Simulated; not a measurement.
# Surface bands of Mg(001)

A film of Mg (space group P6₃/mmc) with (001) faces, 6 atomic planes thick (a = 3.209 Å in the plane). The left map weighs each state by its share in the outer layers of one face and the vacuum above them, the right one by its share in a slice in the middle. Taken from a PBE calculation by the program (a plane-wave cutoff of 420 eV and 12 × 12 × 1 k-points). Zero is the Fermi level.

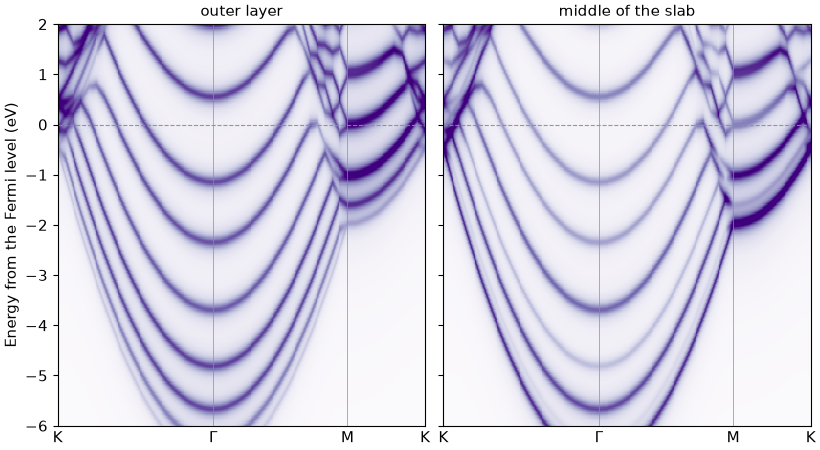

Some levels at the labelled points lean to the surface, such as the one at 1.99 eV at Γ with 56 % in the outer regions and 7 % in the middle one.

| point | energy (eV) | weight in the two outer regions (%) | weight in the middle region (%) |
| --- | --- | --- | --- |
| Γ | 1.99 | 56 | 7 |
| K | 1.27 | 50 | 8 |

In a film of 6 planes a surface state's tails reach the middle, and a standing wave with a node there has little weight in it, so the two are hard to tell apart. For comparison, half of all levels shown have more than 41 % of their weight in the outer regions and more than 16 % in the middle one.

For this picture levels are drawn 180 meV wide (full width at half height), and joined by number between the computed points, so a crossing can look like a narrow gap; dark means much weight. Each panel has its own colour scale. Spin–orbit coupling is left out.

Measured cost: 6.9 s on 4 threads of Arm Neoverse V1, shared host (SCF, states at listed k-points, fields at the nuclei and DOS, PBE, Mg, 6 atoms, k-mesh 12×12×1, cutoff 420 eV).
